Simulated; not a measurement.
# C₃H₁₂GaN: one molecule under many settings

How do the results and run time of C₃H₁₂GaN respond when the settings are drawn wide?

Method: the settings change from run to run; program: unnamed code, Gaussian basis.

1 further run of the same task is left out (it didn't finish). Runs told in other sessions of the task aren't counted.

### Step 1. The molecule

The geometry comes from an earlier relaxation with PBE0-D4 in a triple-zeta def2 set; it is a stationary point, not always the lowest conformer.

SMILES `C[N+](C)(C)[GaH3-]`, 17 atoms, charge 0, spin multiplicity 1.

Atoms are counted from 1 here; the program's logs count them from 0.

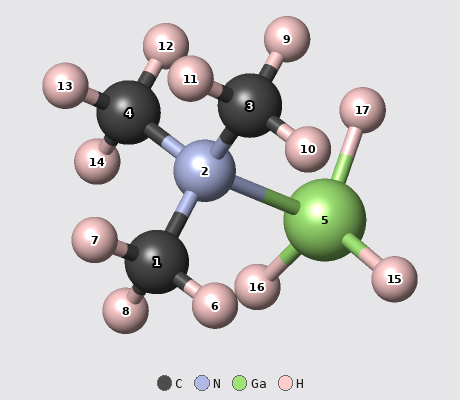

The geometry (carbon dark grey, nitrogen light blue, gallium green, hydrogen pink); atoms are numbered from 1 in the order of the file.

### Step 2. r2SCAN50/def2-TZVP

File in.yaml:

```yaml
crystal:
  periodic: [false, false, false]
  atoms:
    - {symbol: C, position_ang: [-0.397378, 0.308881, -1.432775]}
    - {symbol: N, position_ang: [0.102843, -0.048375, -0.105165]}
    - {symbol: C, position_ang: [1.381579, 0.614510, 0.151403]}
    - {symbol: C, position_ang: [0.250952, -1.499425, 0.008550]}
    - {symbol: Ga, position_ang: [-1.313789, 0.610451, 1.358702]}
    - {symbol: H, position_ang: [-0.529308, 1.389395, -1.489996]}
    - {symbol: H, position_ang: [0.302971, -0.013249, -2.213496]}
    - {symbol: H, position_ang: [-1.363420, -0.169238, -1.595156]}
    - {symbol: H, position_ang: [1.724661, 0.361000, 1.154507]}
    - {symbol: H, position_ang: [1.246644, 1.694534, 0.091851]}
    - {symbol: H, position_ang: [2.136971, 0.302110, -0.580433]}
    - {symbol: H, position_ang: [0.595459, -1.749529, 1.012025]}
    - {symbol: H, position_ang: [0.971732, -1.877110, -0.727402]}
    - {symbol: H, position_ang: [-0.715888, -1.974984, -0.156557]}
    - {symbol: H, position_ang: [-1.290762, 2.160545, 1.031434]}
    - {symbol: H, position_ang: [-2.566458, -0.228861, 0.872090]}
    - {symbol: H, position_ang: [-0.556006, 0.119047, 2.660517]}
basis:
  gaussian: {orbitals: def2-TZVP}
hamiltonian: {xc: {name: r2SCAN50}}
output: {forces: true}
```

On the command line:

```
$ dft run in.yaml --threads 4 --pin off --events-out ev --progress --plain --max-ram 11315MiB
```

What it wrote, cut to the lines that bear on the results:

```text
Functional definition: r2SCAN50
  name "r2SCAN50"
  cite "Bursch, Neugebauer, Ehlert & Grimme, J. Chem. Phys. 156, 134105 (2022) doi:10.1063/5.0086040"
  cite "Furness, Kaplan, Ning, Perdew & Sun, J. Phys. Chem. Lett. 11, 8208 (2020) doi:10.1021/acs.jpclett.0c02405"
  cite "Furness, Kaplan, Ning, Perdew & Sun, J. Phys. Chem. Lett. 11, 9248 (2020) doi:10.1021/acs.jpclett.0c03077"
  parent r2scan
[...]
1813 factors; their error is unknown
[...]
mean field -57171.02303384 eV, -2100.9963445825 hartree, gradient 5.6e-5 eV, S^2 0.000000; 0 other end points of the search recorded, 0 dependent functions left out
[...]
reference -57171.02304262 eV, -2100.9963449049 hartree; 34, 34 occupied and 210, 210 virtual orbitals, 1813 factors
Total energy: -57171.02304262 eV, -2100.9963449049 hartree
Atom 0 at    -0.397378     0.308881    -1.432775 Å, force     0.026765    -0.018340     0.059027 eV/Å
Atom 1 at     0.102843    -0.048375    -0.105165 Å, force     0.097215    -0.045040    -0.101043 eV/Å
Atom 2 at     1.381579     0.614510     0.151403 Å, force    -0.056542    -0.032580    -0.015135 eV/Å
Atom 3 at     0.250952    -1.499425     0.008550 Å, force    -0.003796     0.066419    -0.008360 eV/Å
Atom 4 at    -1.313789     0.610451     1.358702 Å, force     0.111305    -0.051956    -0.114392 eV/Å
Atom 5 at    -0.529308     1.389395    -1.489996 Å, force     0.046193    -0.303853     0.026134 eV/Å
Atom 6 at     0.302971    -0.013249    -2.213496 Å, force    -0.190824     0.086082     0.238083 eV/Å
Atom 7 at    -1.363420    -0.169238    -1.595156 Å, force     0.276208     0.125778     0.055148 eV/Å
Atom 8 at     1.724661     0.361000     1.154507 Å, force    -0.104674     0.060436    -0.283849 eV/Å
Atom 9 at     1.246644     1.694534     0.091851 Å, force     0.026994    -0.307138     0.009060 eV/Å
Atom 10 at     2.136971     0.302110    -0.580433 Å, force    -0.230349     0.079218     0.202980 eV/Å
Atom 11 at     0.595459    -1.749529     1.012025 Å, force    -0.092275     0.083327    -0.282308 eV/Å
Atom 12 at     0.971732    -1.877110    -0.727402 Å, force    -0.205364     0.126171     0.206055 eV/Å
Atom 13 at    -0.715888    -1.974984    -0.156557 Å, force     0.269081     0.145488     0.039845 eV/Å
Atom 14 at    -1.290762     2.160545     1.031434 Å, force    -0.006430    -0.140485     0.034553 eV/Å
Atom 15 at    -2.566458    -0.228861     0.872090 Å, force     0.110625     0.079315     0.049136 eV/Å
Atom 16 at    -0.556006     0.119047     2.660517 Å, force    -0.074131     0.047156    -0.114934 eV/Å
Dipole moment:     0.657436    -0.305721    -0.679430 e Å
```

It took 9.5 s on 4 threads of Arm Neoverse V1, shared host; peak memory 0.9 GiB.

Largest force 0.317 eV/Å, dipole 4.77 D.

### Step 3. B2PLYP/cc-pVTZ

Options: the search for lower states set to off.

in.yaml: that of step 2 with these lines changed.

```diff
@@ -21,4 +21,5 @@
 basis:
-  gaussian: {orbitals: def2-TZVP}
-hamiltonian: {xc: {name: r2SCAN50}}
+  gaussian: {orbitals: cc-pVTZ}
+hamiltonian: {xc: {name: B2PLYP}}
+scf: {lower_state_search: off}
 output: {forces: true}
```

Launched as before.

What it wrote, cut to the lines that bear on the results:

```text
Functional definition: B2PLYP
  name "B2PLYP"
  cite "Grimme, J. Chem. Phys. 124, 034108 (2006) doi:10.1063/1.2148954"
  cite "Becke, Phys. Rev. A 38, 3098 (1988) doi:10.1103/PhysRevA.38.3098"
  cite "Lee, Yang & Parr, Phys. Rev. B 37, 785 (1988) doi:10.1103/PhysRevB.37.785"
[...]
1886 factors; integrals over basis functions are off by at most 1.6e-3 eV
[...]
mean field -57153.79018706 eV, -2100.3630491441 hartree, gradient 2.6e-6 eV, S^2 0.000000; 0 other end points of the search recorded, 0 dependent functions left out
13 core orbitals not correlated: weight in the atoms' cores, before any rotation towards them, 1.000 or more for the frozen orbitals, at most 0.000 for the correlated occupied ones
reference -57153.79038439 eV, -2100.3630563959 hartree; 21, 21 occupied and 297, 297 virtual orbitals, 1886 factors
second order -31.49728660 eV of doubles, -0.00000000 eV of singles
[...]
Atom 8 at     1.724661     0.361000     1.154507 Å, force    -0.028622     0.023350    -0.109138 eV/Å
Atom 9 at     1.246644     1.694534     0.091851 Å, force     0.020366    -0.113454    -0.000226 eV/Å
Atom 10 at     2.136971     0.302110    -0.580433 Å, force    -0.069033     0.029063     0.067461 eV/Å
Atom 11 at     0.595459    -1.749529     1.012025 Å, force    -0.029037     0.022367    -0.109200 eV/Å
Atom 12 at     0.971732    -1.877110    -0.727402 Å, force    -0.066342     0.034237     0.067763 eV/Å
Atom 13 at    -0.715888    -1.974984    -0.156557 Å, force     0.105382     0.045502     0.010659 eV/Å
Atom 14 at    -1.290762     2.160545     1.031434 Å, force    -0.011557    -0.099129     0.032338 eV/Å
Atom 15 at    -2.566458    -0.228861     0.872090 Å, force     0.073644     0.061003     0.042940 eV/Å
Atom 16 at    -0.556006     0.119047     2.660517 Å, force    -0.060985     0.037577    -0.076551 eV/Å
Dipole moment:     0.651880    -0.303138    -0.673694 e Å
Checks for a lower state left out: starts, cluster_reference, orbital_swaps, neighbouring_geometries, increment
```

It took 34 s on 4 threads of Arm Neoverse V1, shared host; peak memory 1.4 GiB.

Largest force 0.398 eV/Å, dipole 4.73 D.

### Step 4. B97/def2-SVP

Options: charge +1, multiplicity 2, restricted open-shell orbitals, atoms shaken by 0.15 Å, the search for lower states set to off.

File in.yaml:

```yaml
crystal:
  periodic: [false, false, false]
  atoms:
    - {symbol: C, position_ang: [-0.416683, 0.509230, -1.457463]}
    - {symbol: N, position_ang: [-0.022680, -0.090261, -0.137062]}
    - {symbol: C, position_ang: [1.531017, 0.726348, 0.091533]}
    - {symbol: C, position_ang: [0.334712, -1.158189, 0.219506]}
    - {symbol: Ga, position_ang: [-1.528329, 0.412172, 1.116787]}
    - {symbol: H, position_ang: [-0.578945, 1.168153, -1.456829]}
    - {symbol: H, position_ang: [0.209958, 0.055049, -2.374416]}
    - {symbol: H, position_ang: [-1.117601, -0.284456, -1.584861]}
    - {symbol: H, position_ang: [1.904972, 0.321769, 1.280880]}
    - {symbol: H, position_ang: [1.259620, 1.598189, 0.216679]}
    - {symbol: H, position_ang: [2.212903, 0.179050, -0.537344]}
    - {symbol: H, position_ang: [0.468422, -1.537097, 1.168956]}
    - {symbol: H, position_ang: [0.932657, -1.903468, -0.998005]}
    - {symbol: H, position_ang: [-0.789484, -1.916955, -0.361217]}
    - {symbol: H, position_ang: [-1.419926, 2.149607, 0.843541]}
    - {symbol: H, position_ang: [-2.464905, -0.326503, 0.858742]}
    - {symbol: H, position_ang: [-0.512016, -0.084531, 2.917645]}
basis:
  gaussian: {orbitals: def2-SVP}
total_charge: 1
magnetization: {spin_polarized: false, initial_magnetization: 1}
hamiltonian: {xc: {name: B97}}
scf: {lower_state_search: off}
```

The command is unchanged.

What it wrote, cut to the lines that bear on the results:

```text
Functional definition: B97
  name "B97"
  cite "Becke, J. Chem. Phys. 107, 8554 (1997) doi:10.1063/1.475007"
[...]
      + integral(e_c_pw_opposite_spin*poly(b97_u_opposite, cos0, cos1, cos2))
[...]
1518 factors; integrals over basis functions are off by at most 1.2e-3 eV
[...]
mean field -57132.60479467 eV, -2099.5845003336 hartree, gradient 1.2e-6 eV, S^2 0.750000; 0 other end points of the search recorded, 0 dependent functions left out
reference -57132.60482382 eV, -2099.5845014049 hartree; 34, 33 occupied and 114, 115 virtual orbitals, 1518 factors
Total energy: -57132.60482382 eV, -2099.5845014049 hartree
Checks for a lower state left out: stability, starts, cluster_reference, orbital_swaps, neighbouring_geometries, increment
```

Wall time 8 s (4 threads of Arm Neoverse V1, shared host); peak memory 0.45 GiB.

### Step 5. r2SCAN/STO-3G

This run has unrestricted orbitals, relativity set to scalar, the search for lower states set to full.

File in.yaml:

```yaml
crystal:
  periodic: [false, false, false]
  atoms:
    - {symbol: C, position_ang: [-0.397378, 0.308881, -1.432775]}
    - {symbol: N, position_ang: [0.102843, -0.048375, -0.105165]}
    - {symbol: C, position_ang: [1.381579, 0.614510, 0.151403]}
    - {symbol: C, position_ang: [0.250952, -1.499425, 0.008550]}
    - {symbol: Ga, position_ang: [-1.313789, 0.610451, 1.358702]}
    - {symbol: H, position_ang: [-0.529308, 1.389395, -1.489996]}
    - {symbol: H, position_ang: [0.302971, -0.013249, -2.213496]}
    - {symbol: H, position_ang: [-1.363420, -0.169238, -1.595156]}
    - {symbol: H, position_ang: [1.724661, 0.361000, 1.154507]}
    - {symbol: H, position_ang: [1.246644, 1.694534, 0.091851]}
    - {symbol: H, position_ang: [2.136971, 0.302110, -0.580433]}
    - {symbol: H, position_ang: [0.595459, -1.749529, 1.012025]}
    - {symbol: H, position_ang: [0.971732, -1.877110, -0.727402]}
    - {symbol: H, position_ang: [-0.715888, -1.974984, -0.156557]}
    - {symbol: H, position_ang: [-1.290762, 2.160545, 1.031434]}
    - {symbol: H, position_ang: [-2.566458, -0.228861, 0.872090]}
    - {symbol: H, position_ang: [-0.556006, 0.119047, 2.660517]}
basis:
  gaussian: {orbitals: STO-3G}
magnetization: {spin_polarized: true, initial_magnetization: 0}
hamiltonian: {xc: {name: r2SCAN}, pseudopotentials: {relativity: scalar}}
scf: {lower_state_search: full}
output: {forces: true}
```

Launched as before.

What it wrote, cut to the lines that bear on the results:

```text
Functional definition: r2SCAN
  name "r2SCAN"
  cite "Furness, Kaplan, Ning, Perdew & Sun, J. Phys. Chem. Lett. 11, 8208 (2020) doi:10.1021/acs.jpclett.0c02405"
  cite "Furness, Kaplan, Ning, Perdew & Sun, J. Phys. Chem. Lett. 11, 9248 (2020) doi:10.1021/acs.jpclett.0c03077"
  parent r2scan
[...]
637 factors; integrals over basis functions are off by at most 6.0e-5 eV
[...]
mean field -56902.03781827 eV, -2091.1113202350 hartree, gradient 8.8e-6 eV, S^2 0.045769; 8 other end points of the search recorded, 0 dependent functions left out
[...]
reference -56902.03782643 eV, -2091.1113205349 hartree; 34, 34 occupied and 16, 16 virtual orbitals, 637 factors
Total energy: -56902.03782643 eV, -2091.1113205349 hartree
Relativity: scalar
Atom 0 at    -0.397378     0.308881    -1.432775 Å, force    -0.518609     0.408034    -1.937361 eV/Å
[...]
Atom 7 at    -1.363420    -0.169238    -1.595156 Å, force    -0.383256    -0.222548    -0.011642 eV/Å
Atom 8 at     1.724661     0.361000     1.154507 Å, force     0.090815    -0.141278     0.410436 eV/Å
Atom 9 at     1.246644     1.694534     0.091851 Å, force    -0.113000     0.426619    -0.042315 eV/Å
Atom 10 at     2.136971     0.302110    -0.580433 Å, force     0.255167    -0.125191    -0.271812 eV/Å
Atom 11 at     0.595459    -1.749529     1.012025 Å, force     0.144504    -0.040505     0.417241 eV/Å
Atom 12 at     0.971732    -1.877110    -0.727402 Å, force     0.260988    -0.114159    -0.271102 eV/Å
Atom 13 at    -0.715888    -1.974984    -0.156557 Å, force    -0.414173    -0.136510    -0.080513 eV/Å
Atom 14 at    -1.290762     2.160545     1.031434 Å, force     0.298294    -3.444211     0.334903 eV/Å
Atom 15 at    -2.566458    -0.228861     0.872090 Å, force     2.999840     1.616136     0.672316 eV/Å
Atom 16 at    -0.556006     0.119047     2.660517 Å, force    -1.258034     0.879325    -3.115421 eV/Å
Dipole moment:     0.859272    -0.399594    -0.887950 e Å
```

Run time: 13 s. Hardware: 4 threads of Arm Neoverse V1, shared host.

Largest force 4.377 eV/Å, dipole 6.24 D, ⟨S²⟩ 0.046.

(Part 1 of 2 ends here.)
